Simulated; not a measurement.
## Electronic structure of Na in real space

The calculation's input:

```
crystal:
  lattice:
    - [3.7468873569, -3.7483388714, 0.0]
    - [3.7468873569, 3.7483388714, 0.0]
    - [0.0, 0.0, 10.0637435213]
  atoms:
    - { symbol: Na, position: [0.5, 0.0, 0.3136882232] }
    - { symbol: Na, position: [0.0, 0.5, 0.6863117768] }
    - { symbol: Na, position: [0.0, 0.5, 0.3136882232] }
    - { symbol: Na, position: [0.5, 0.0, 0.6863117768] }
    - { symbol: Na, position: [0.0, 0.0, 0.0] }
basis:
  ecutwfc: 500
kpoints:
  mp_grid: { grid: [8, 8, 4] }
hamiltonian:
  xc: r2scan
scf:
  occupations: { method: gaussian, width: 0.1 }
output:
  forces: true
  stress: true
  eigenvalues: true
  write_density: true
  write_potential: true
  elf: true
  volumetric_format: npy
relax:
  adjacent_minimum: "off"
  f_tol: 0.01
  max_steps: 60
  cell: { stress_tol: 0.1 }
```

Launched as:

```sh
dft run input.yaml --threads 1 --pin off --max-ram 2560MiB --backend cpu --events-out ev --progress --plain --runs-dir out
```

Below, planes, directions and counts refer to the conventional cell (a = 4.90 Å, b = 4.90 Å, c = 8.91 Å, α = 90.00°, β = 90.00°, γ = 90.00°).

The fields are those of the run's last geometry, not of the input's.

Space group P4/mmm; computed without spin polarisation.

Theory: DFT r2SCAN, scalar-relativistic, plane waves, PAW.

The density is the valence pseudo-density of a PAW calculation; it isn't the true density close to the nuclei.

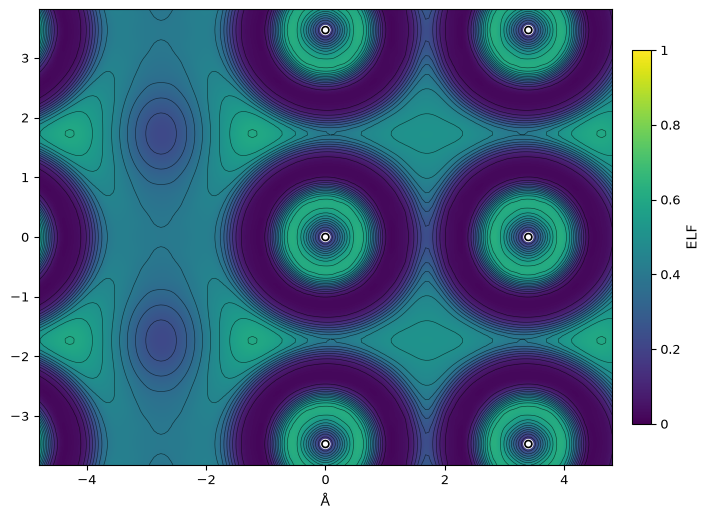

Figure 1. Electron localisation function on the (11̄0) plane of the conventional cell. Circles mark the nuclei in the plane (Na).

**What do the fields say about this system?**

The section cuts through Na sites. Na–Na (3.40 Å): the ELF is about 0.25 at the midpoint; no shared electron pair shows on this line. Na–Na (3.47 Å): the ELF is about 0.40 at the midpoint. The features right at Na lie inside the PAW spheres, where the map follows smoothed inner orbitals and isn't to be read closely.

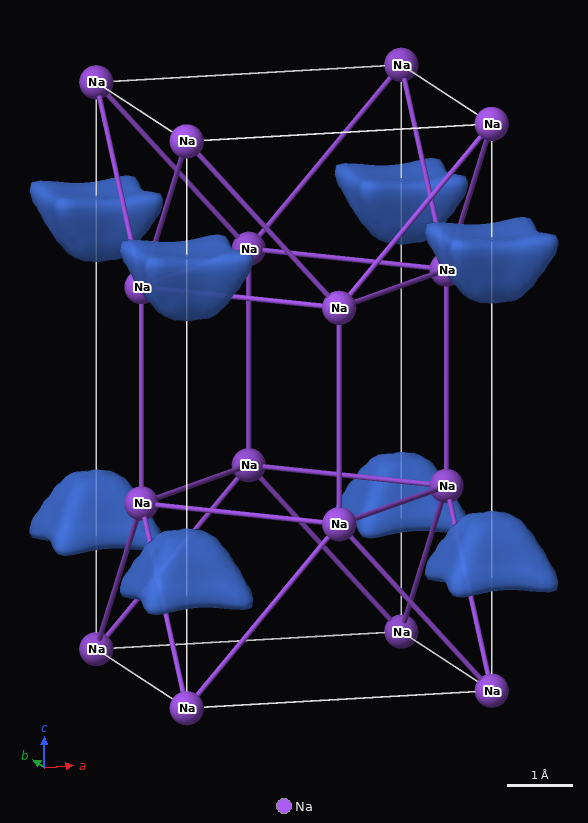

Figure 2. Isosurface of the electron localisation function at 0.7 (blue), seen slightly off an axis. Core shells and regions of very low density are left out. Sticks mark near contacts.

**Describe the localisation domains.**

At this value the surface marks out two pockets between the atoms, centred on no nucleus (multi-centre or interstitial), counted in one cell of 5 atoms. Any copies at cell faces, edges or corners count once. There are no localised bonds or lone pairs at this value.

**Does the calculation give a band gap?**

It is metallic or semimetallic at this level of theory: no gap opens.

The r2SCAN cell relaxation behind this (5 atoms in its input) needed 5.6 min on one thread of Intel Xeon at 2.7 GHz, with a peak memory of 1.3 GiB. The host was shared, and the program was a development build.
